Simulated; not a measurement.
# How the atoms sit in CoO

CoO, cubic, space group Fm3̄m (No. 225), a = 4.247 Å. Cell and atoms were relaxed with PBE.

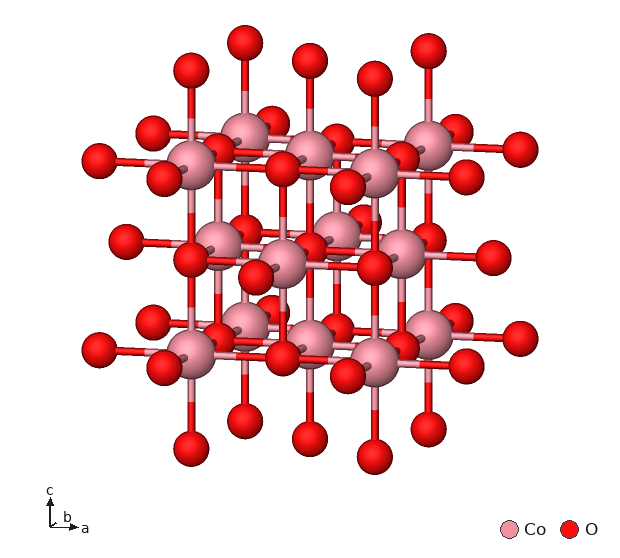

Atoms beyond the cell are drawn where they complete the neighbours of those inside.

**How many O atoms surround each Co, and how are they arranged?** Six O, at the corners of a regular octahedron, 2.12 Å away.

**And seen from O: to which atoms is it bound?** To six Co.

**Which formula do these two numbers give?** Each Co has 6 bonds to O and each O has 6 to Co, so there is 6/6 = 1 O for each Co: CoO.

The run (cell relaxation, PBE, spin-polarised, CoO, 2 atoms, k-mesh 11×11×11, cutoff 420 eV) took 4.6 s on 4 threads of Arm Neoverse V2, shared host.
